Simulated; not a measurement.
## Ti$_{16}$Al$_{15}$Zn: geometry relaxation (part 1 of 3)

System: Ti$_{16}$Al$_{15}$Zn (slab, 32 atoms in the cell).
Method: DFT PBE, scalar-relativistic, plane waves, PAW, no spin polarisation.

The structure derives from an entry of the Crystallography Open Database. The input holds or restrains some coordinates. Forces given for the steps count only the free coordinates. It belongs to a series of runs on one base structure; here: Zn in place of Al, atoms relaxed. Figures and captions count atoms from 1; the log counts them from 0 in places.

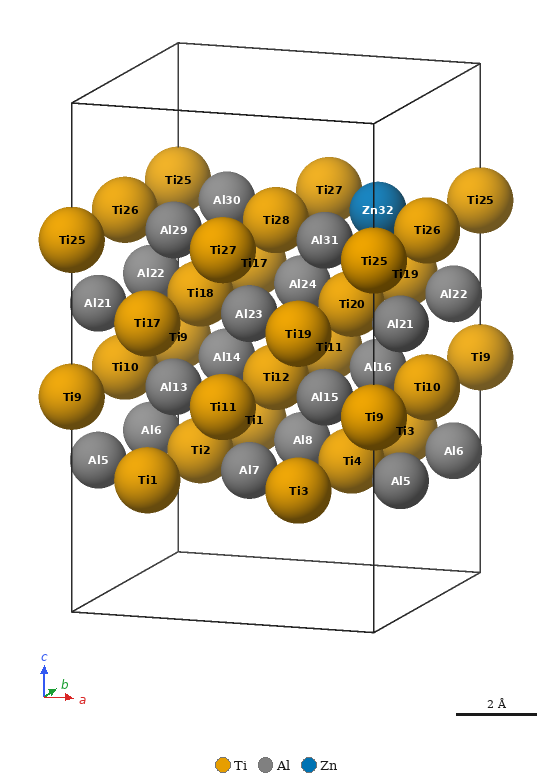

Fig. 1: The starting structure (spheres-only view of the cell of the calculation, with the vacuum cut short, seen slightly off an axis; atoms are numbered from 1 in the order of the input). An atom can appear more than once, as a periodic image.

### Input file
```yaml
crystal:
  lattice:
    - [8.02509628, 0.0, 0.0]
    - [0.0, 8.1182, 0.0]
    - [0.0, 0.0, 26.0188223751]
  atoms:
    - { symbol: Ti, position: [0.25, 0.0, 0.3843371485] }
    - { symbol: Ti, position: [0.25, 0.5, 0.3843371485] }
    - { symbol: Ti, position: [0.75, 0.0, 0.3843371485] }
    - { symbol: Ti, position: [0.75, 0.5, 0.3843371485] }
    - { symbol: Al, position: [0.0, 0.25, 0.3843371485] }
    - { symbol: Al, position: [0.0, 0.75, 0.3843371485] }
    - { symbol: Al, position: [0.5, 0.25, 0.3843371485] }
    - { symbol: Al, position: [0.5, 0.75, 0.3843371485] }
    - { symbol: Ti, position: [0.0, 0.0, 0.4614457193] }
    - { symbol: Ti, position: [0.0, 0.5, 0.4614457193] }
    - { symbol: Ti, position: [0.5, 0.0, 0.4614457193] }
    - { symbol: Ti, position: [0.5, 0.5, 0.4614457193] }
    - { symbol: Al, position: [0.25, 0.25, 0.4614457193] }
    - { symbol: Al, position: [0.25, 0.75, 0.4614457193] }
    - { symbol: Al, position: [0.75, 0.25, 0.4614457193] }
    - { symbol: Al, position: [0.75, 0.75, 0.4614457193] }
    - { symbol: Ti, position: [0.25, 0.0, 0.5385542807] }
    - { symbol: Ti, position: [0.25, 0.5, 0.5385542807] }
    - { symbol: Ti, position: [0.75, 0.0, 0.5385542807] }
    - { symbol: Ti, position: [0.75, 0.5, 0.5385542807] }
    - { symbol: Al, position: [0.0, 0.25, 0.5385542807] }
    - { symbol: Al, position: [0.0, 0.75, 0.5385542807] }
    - { symbol: Al, position: [0.5, 0.25, 0.5385542807] }
    - { symbol: Al, position: [0.5, 0.75, 0.5385542807] }
    - { symbol: Ti, position: [0.0, 0.0, 0.6156628515] }
    - { symbol: Ti, position: [0.0, 0.5, 0.6156628515] }
    - { symbol: Ti, position: [0.5, 0.0, 0.6156628515] }
    - { symbol: Ti, position: [0.5, 0.5, 0.6156628515] }
    - { symbol: Al, position: [0.25, 0.25, 0.6156628515] }
    - { symbol: Al, position: [0.25, 0.75, 0.6156628515] }
    - { symbol: Al, position: [0.75, 0.25, 0.6156628515] }
    - { symbol: Zn, position: [0.75, 0.75, 0.6156628515] }
basis:
  ecutwfc: 420.0
  fft_grid_basis: typed
kpoints:
  mp_grid: { grid: [4, 4, 1] }
hamiltonian:
  xc: pbe
  pseudopotentials: { kind: paw }
scf:
  occupations: { method: gaussian, width: 0.1 }
output:
  forces: true
  eigenvalues: true
efield:
  axis: 3
  dipole_correction: true
  ramp_width: 0.04
relax:
  adjacent_minimum: "off"
  f_tol: 0.04
  max_steps: 40
  constraints: [{ sites: [0, 1, 2, 3, 4, 5, 6, 7, 8, 9, 10, 11, 12, 13, 14, 15] }]
```

Run on 4 threads of Arm Neoverse V2, 24 GiB of memory available, shared host.

Launch command:
```bash
dft run input.yaml --threads 4 --pin off --max-ram 8847MiB --backend cpu --events-out ev --progress --plain --runs-dir out
```

### What the program printed
```
Engine: dft, aarch64-unknown-linux-gnu
Pseudopotentials: kind: paw
Pseudopotential: Ti, paw, valence charge 12, recommended cutoff 420 eV (normal), Ti.paw
Pseudopotential: Al, paw, valence charge 3, recommended cutoff 420 eV (normal), Al.paw
Pseudopotential: Zn, paw, valence charge 12, recommended cutoff 420 eV (normal), Zn.paw
Functional definition: PBE
  parameter kappa = 0.804
  parameter beta = 0.06672455060314922
  exchange = pbe_x(kappa = kappa, mu = beta*pi^2/3)
  correlation = pbe_c(beta = beta)
Crystal: 32 atoms, lattice volume = 1695.109 Å³
Basis set: ecut = 420 eV, 33131 PW (Γ), exchange–correlation on 108×120×360 points (8 copies of the dense FFT grid, shifted against one another)
Bands: 157, of which v1, the nominal top of the filled ones, is band 125 counted from 1 (124 counted from 0)
Symmetry: 4 space group operations
Space group: Pmm2 (ITA 25), of the structure as read, at distance tolerance 1.2e-4 Å
k-points: 9 of 16
Non-local potential: Ti, projectors of the file, l = 0: 3, l = 1: 2, l = 2: 3, l = 3: 1
Non-local potential: Al, projectors of the file, l = 0: 2, l = 1: 2, l = 2: 1
Non-local potential: Zn, projectors of the file, l = 0: 2, l = 1: 2, l = 2: 3, l = 3: 1
PAW form: soft (Blöchl's): semilocal exchange-correlation on the pseudo side does not see the compensation charge
PAW one-centre angular grid: Ti, 590 points (default); XC on 64 Gauss nodes
PAW one-centre angular grid: Al, 110 points (default); XC on 64 Gauss nodes
PAW one-centre angular grid: Zn, 590 points (default); XC on 64 Gauss nodes
Initial density: superposition of atomic densities (neutral atoms: chi_scale 0, normalization atom), corrected by the library's trained network
Initial wavefunctions: pseudopotential atomic-orbital guess
Functional: x = pbe(κ = 0.804, μ = 0.2195149727645171), c = pbe(β = 0.06672455060314922)
SCF iter   1: F=—  HF=-51375.197104 eV  |F-HF|=—  |Δ(HF+E_count)|=         —  Δρ=3.77e-3  dr2=1.57e0  ethr=1.77e-3  p=0.006 e·Å  D=6.72e-4 V/Å  ΔV_dip=-0.02 eV  dr2_dipole=7.84e-2  V_vac-E_F(+/−)=4.18/4.20 eV  ⟨swp⟩=9.0  Hψ=6636  notcnv=0
efield: sawtooth ramp at fractional position 0.9800 (placed from the atoms, in the widest stretch of the axis that holds none; the zero of the levels goes with the place), width 0.0400; the density the first Hamiltonian is built on has a dipole p = 0.006 e·Å; the dipole correction subtracts the counter field D = 6.72e-4 V/Å, which shifts the + side's vacuum level by -0.02 eV against the − side's; the planar-averaged density in the ramp window peaks in size at 5.6e-7 e/Å³
preconditioner: auto → LDOS  [metal: Δε(μ)=0.010 eV  Ē_g=3.779 eV  σ=0.100 eV  W_gap=0.06  n_scr=228 (ndim 8)  ℏωp=9.9 eV  f_vac=0.599  D(μ)=39.55/eV (n_scr^D=252)  β→1.0]
SCF iter   2: F=—  HF=-51375.160721 eV  |F-HF|=—  |Δ(HF+E_count)|=   3.64e-2  Δρ=1.32e-3  dr2=7.71e-2  ethr=6.32e-4  p=0.024 e·Å  D=2.56e-3 V/Å  ΔV_dip=-0.07 eV  dr2_dipole=6.11e-3  V_vac-E_F(+/−)=3.97/4.04 eV  ⟨swp⟩=2.0  Hψ=1887  notcnv=0  defer=94
SCF iter   3: F=—  HF=-51375.160914 eV  |F-HF|=—  |Δ(HF+E_count)|=   1.93e-4  Δρ=4.80e-4  dr2=6.31e-3  ethr=3.09e-5  p=0.018 e·Å  D=1.91e-3 V/Å  ΔV_dip=-0.05 eV  dr2_dipole=4.35e-5  V_vac-E_F(+/−)=3.99/4.04 eV  ⟨swp⟩=2.3  Hψ=1915  notcnv=0  defer=94
SCF iter   4: F=—  HF=-51375.161196 eV  |F-HF|=—  |Δ(HF+E_count)|=   2.82e-4  Δρ=2.66e-4  dr2=8.48e-4  ethr=2.54e-6  p=0.018 e·Å  D=1.87e-3 V/Å  ΔV_dip=-0.05 eV  dr2_dipole=1.42e-6  V_vac-E_F(+/−)=3.98/4.03 eV  ⟨swp⟩=2.0  Hψ=1949  notcnv=0  defer=50
SCF iter   5: F=—  HF=-51375.161096 eV  |F-HF|=—  |Δ(HF+E_count)|=   9.99e-5  Δρ=1.57e-4  dr2=3.20e-4  ethr=3.41e-7  p=0.017 e·Å  D=1.83e-3 V/Å  ΔV_dip=-0.05 eV  dr2_dipole=1.86e-6  V_vac-E_F(+/−)=3.98/4.03 eV  ⟨swp⟩=3.0  Hψ=1882  notcnv=0  defer=46
SCF iter   6: F=—  HF=-51375.161023 eV  |F-HF|=—  |Δ(HF+E_count)|=   7.26e-5  Δρ=5.53e-5  dr2=5.65e-5  ethr=1.29e-7  p=0.017 e·Å  D=1.81e-3 V/Å  ΔV_dip=-0.05 eV  dr2_dipole=2.44e-8  V_vac-E_F(+/−)=3.98/4.03 eV  ⟨swp⟩=2.0  Hψ=1943  notcnv=0  defer=44
SCF iter   7: F=-51375.161029 eV  HF=-51375.161030 eV  |F-HF|=1.12e-6  |Δ(HF+E_count)|=   6.80e-6  Δρ=1.56e-5  dr2=4.95e-6  ethr=1.61e-8  p=0.017 e·Å  D=1.80e-3 V/Å  ΔV_dip=-0.05 eV  dr2_dipole=1.35e-7  V_vac-E_F(+/−)=3.98/4.03 eV  ⟨swp⟩=16.4  Hψ=6638  notcnv=0
SCF 1 converged in 7 iterations: F = -51375.161029 eV  dr2 = 4.95e-6
  greatest PAW one-centre occupation: 0.999 electrons in one spin orbital (limit 2), on the Ti atom at site 19 (counted from 0), in its partial waves of l = 0
relax step   1: F+E_penalty+E_count = -51375.16102912 eV  Δ(F+E_penalty+E_count) = +0.000e0 eV  max|allowed force component| = 4.467e-1 eV/Å  Δτ_max = 0.0000 Å  (7 SCF iters, dr2 threshold 4.00e-5 eV, accepted)
Initial density: handed on by an earlier stage of this run
Initial wavefunctions: those handed on with the density
iter 1 solved again at ethr=2.77e-3 eV; its pass at ethr=3.10e-3 eV (dr2=6.90e0 eV) is discarded
SCF iter   1: F=—  HF=-51375.475651 eV  |F-HF|=—  |Δ(HF+E_count)|=         —  Δρ=9.33e-3  dr2=7.01e0  ethr=2.77e-3  p=0.017 e·Å  D=1.80e-3 V/Å  ΔV_dip=-0.05 eV  dr2_dipole=5.98e-1  V_vac-E_F(+/−)=4.05/4.10 eV  ⟨swp⟩=1.0  Hψ=4930  notcnv=0  defer=31
efield: sawtooth ramp at fractional position 0.9800 (handed on by an earlier solve), width 0.0400; the density the first Hamiltonian is built on has a dipole p = 0.017 e·Å; the dipole correction subtracts the counter field D = 1.80e-3 V/Å, which shifts the + side's vacuum level by -0.05 eV against the − side's; the planar-averaged density in the ramp window peaks in size at 1.4e-6 e/Å³
preconditioner: auto → LDOS  [metal: Δε(μ)=0.019 eV  Ē_g=3.853 eV  σ=0.100 eV  W_gap=0.11  n_scr=228 (ndim 8)  ℏωp=9.9 eV  f_vac=0.607  D(μ)=38.05/eV (n_scr^D=244)  β→1.0]
SCF iter   2: F=—  HF=-51375.201908 eV  |F-HF|=—  |Δ(HF+E_count)|=   2.74e-1  Δρ=3.01e-3  dr2=4.01e-1  ethr=2.77e-3  p=0.048 e·Å  D=5.15e-3 V/Å  ΔV_dip=-0.13 eV  dr2_dipole=1.93e-2  V_vac-E_F(+/−)=3.89/4.02 eV  ⟨swp⟩=2.0  Hψ=1667  notcnv=0  defer=31
SCF iter   3: F=—  HF=-51375.198315 eV  |F-HF|=—  |Δ(HF+E_count)|=   3.59e-3  Δρ=1.31e-3  dr2=6.45e-2  ethr=1.61e-4  p=0.017 e·Å  D=1.82e-3 V/Å  ΔV_dip=-0.05 eV  dr2_dipole=5.30e-3  V_vac-E_F(+/−)=3.98/4.03 eV  ⟨swp⟩=2.0  Hψ=2290  notcnv=0  defer=159
SCF iter   4: F=—  HF=-51375.193246 eV  |F-HF|=—  |Δ(HF+E_count)|=   5.07e-3  Δρ=6.84e-4  dr2=1.21e-2  ethr=2.59e-5  p=0.015 e·Å  D=1.61e-3 V/Å  ΔV_dip=-0.04 eV  dr2_dipole=1.25e-3  V_vac-E_F(+/−)=3.99/4.03 eV  ⟨swp⟩=2.4  Hψ=1816  notcnv=0  defer=159
SCF iter   5: F=—  HF=-51375.192126 eV  |F-HF|=—  |Δ(HF+E_count)|=   1.12e-3  Δρ=2.15e-4  dr2=7.71e-4  ethr=4.86e-6  p=0.014 e·Å  D=1.50e-3 V/Å  ΔV_dip=-0.04 eV  dr2_dipole=2.49e-5  V_vac-E_F(+/−)=3.99/4.03 eV  ⟨swp⟩=3.0  Hψ=2072  notcnv=0  defer=159
SCF iter   6: F=—  HF=-51375.192243 eV  |F-HF|=—  |Δ(HF+E_count)|=   1.17e-4  Δρ=5.56e-5  dr2=1.53e-4  ethr=3.10e-7  p=0.012 e·Å  D=1.25e-3 V/Å  ΔV_dip=-0.03 eV  dr2_dipole=2.29e-5  V_vac-E_F(+/−)=3.99/4.02 eV  ⟨swp⟩=2.9  Hψ=1970  notcnv=0  defer=159
SCF iter   7: F=—  HF=-51375.192285 eV  |F-HF|=—  |Δ(HF+E_count)|=   4.26e-5  Δρ=2.42e-5  dr2=2.54e-5  ethr=6.16e-8  p=0.011 e·Å  D=1.16e-3 V/Å  ΔV_dip=-0.03 eV  dr2_dipole=1.68e-6  V_vac-E_F(+/−)=3.99/4.02 eV  ⟨swp⟩=1.8  Hψ=1553  notcnv=0  defer=159
SCF iter   8: F=-51375.192296 eV  HF=-51375.192296 eV  |F-HF|=8.09e-8  |Δ(HF+E_count)|=   1.10e-5  Δρ=5.62e-6  dr2=1.75e-6  ethr=5.01e-9  p=0.010 e·Å  D=1.08e-3 V/Å  ΔV_dip=-0.03 eV  dr2_dipole=1.57e-7  V_vac-E_F(+/−)=4.00/4.03 eV  ⟨swp⟩=18.6  Hψ=6963  notcnv=0
SCF 2 converged in 8 iterations: F = -51375.192296 eV  dr2 = 1.75e-6
relax step   2: F+E_penalty+E_count = -51375.19229616 eV  Δ(F+E_penalty+E_count) = -3.127e-2 eV  max|allowed force component| = 5.736e-1 eV/Å  Δτ_max = 0.1832 Å  (8 SCF iters, dr2 threshold 1.25e-5 eV, accepted)
iter 1 solved again at ethr=4.79e-4 eV; its pass at ethr=3.10e-3 eV (dr2=1.19e0 eV) is discarded
SCF iter   1: F=—  HF=-51375.332408 eV  |F-HF|=—  |Δ(HF+E_count)|=         —  Δρ=3.80e-3  dr2=1.09e0  ethr=4.79e-4  p=0.010 e·Å  D=1.08e-3 V/Å  ΔV_dip=-0.03 eV  dr2_dipole=1.06e-1  V_vac-E_F(+/−)=3.97/4.00 eV  ⟨swp⟩=1.0  Hψ=3891  notcnv=0  defer=158
efield: sawtooth ramp at fractional position 0.9800 (handed on by an earlier solve), width 0.0400; the density the first Hamiltonian is built on has a dipole p = 0.010 e·Å; the dipole correction subtracts the counter field D = 1.08e-3 V/Å, which shifts the + side's vacuum level by -0.03 eV against the − side's; the planar-averaged density in the ramp window peaks in size at 1.3e-6 e/Å³
preconditioner: auto → LDOS  [metal: Δε(μ)=0.016 eV  Ē_g=3.839 eV  σ=0.100 eV  W_gap=0.09  n_scr=228 (ndim 8)  ℏωp=9.9 eV  f_vac=0.602  D(μ)=38.34/eV (n_scr^D=252)  β→1.0]
SCF iter   2: F=—  HF=-51375.287441 eV  |F-HF|=—  |Δ(HF+E_count)|=   4.50e-2  Δρ=1.09e-3  dr2=3.31e-2  ethr=4.36e-4  p=0.002 e·Å  D=2.20e-4 V/Å  ΔV_dip=-0.01 eV  dr2_dipole=2.06e-4  V_vac-E_F(+/−)=4.02/4.03 eV  ⟨swp⟩=2.0  Hψ=1475  notcnv=0  defer=158
SCF iter   3: F=—  HF=-51375.289808 eV  |F-HF|=—  |Δ(HF+E_count)|=   2.37e-3  Δρ=5.10e-4  dr2=7.42e-3  ethr=1.33e-5  p=0.016 e·Å  D=1.70e-3 V/Å  ΔV_dip=-0.04 eV  dr2_dipole=1.91e-4  V_vac-E_F(+/−)=3.98/4.03 eV  ⟨swp⟩=3.0  Hψ=2289  notcnv=0  defer=158
SCF iter   4: F=—  HF=-51375.290036 eV  |F-HF|=—  |Δ(HF+E_count)|=   2.27e-4  Δρ=3.06e-4  dr2=1.48e-3  ethr=2.98e-6  p=0.016 e·Å  D=1.72e-3 V/Å  ΔV_dip=-0.04 eV  dr2_dipole=2.17e-6  V_vac-E_F(+/−)=3.98/4.03 eV  ⟨swp⟩=2.2  Hψ=2371  notcnv=0  defer=158
SCF iter   5: F=—  HF=-51375.289802 eV  |F-HF|=—  |Δ(HF+E_count)|=   2.34e-4  Δρ=1.05e-4  dr2=3.03e-4  ethr=5.95e-7  p=0.017 e·Å  D=1.79e-3 V/Å  ΔV_dip=-0.05 eV  dr2_dipole=8.30e-6  V_vac-E_F(+/−)=3.98/4.03 eV  ⟨swp⟩=3.0  Hψ=2205  notcnv=0  defer=158
SCF iter   6: F=—  HF=-51375.289844 eV  |F-HF|=—  |Δ(HF+E_count)|=   4.17e-5  Δρ=4.06e-5  dr2=8.25e-5  ethr=1.22e-7  p=0.018 e·Å  D=1.88e-3 V/Å  ΔV_dip=-0.05 eV  dr2_dipole=1.04e-5  V_vac-E_F(+/−)=3.98/4.03 eV  ⟨swp⟩=2.3  Hψ=1724  notcnv=0  defer=158
SCF iter   7: F=-51375.289868 eV  HF=-51375.289867 eV  |F-HF|=5.28e-7  |Δ(HF+E_count)|=   2.38e-5  Δρ=9.80e-6  dr2=3.12e-6  ethr=8.26e-9  p=0.018 e·Å  D=1.95e-3 V/Å  ΔV_dip=-0.05 eV  dr2_dipole=8.80e-8  V_vac-E_F(+/−)=3.98/4.03 eV  ⟨swp⟩=14.8  Hψ=7120  notcnv=0
SCF 3 converged in 7 iterations: F = -51375.289868 eV  dr2 = 3.12e-6
relax step   3: F+E_penalty+E_count = -51375.28986796 eV  Δ(F+E_penalty+E_count) = -9.757e-2 eV  max|allowed force component| = 5.521e-2 eV/Å  Δτ_max = 0.0776 Å  (7 SCF iters, dr2 threshold 2.06e-5 eV, accepted)
```

Run time: the PBE relaxation behind this (32 atoms in its input) took 4.8 min (wall time) on 4 threads of Arm Neoverse V2. The machine was shared, and the program was a development build.
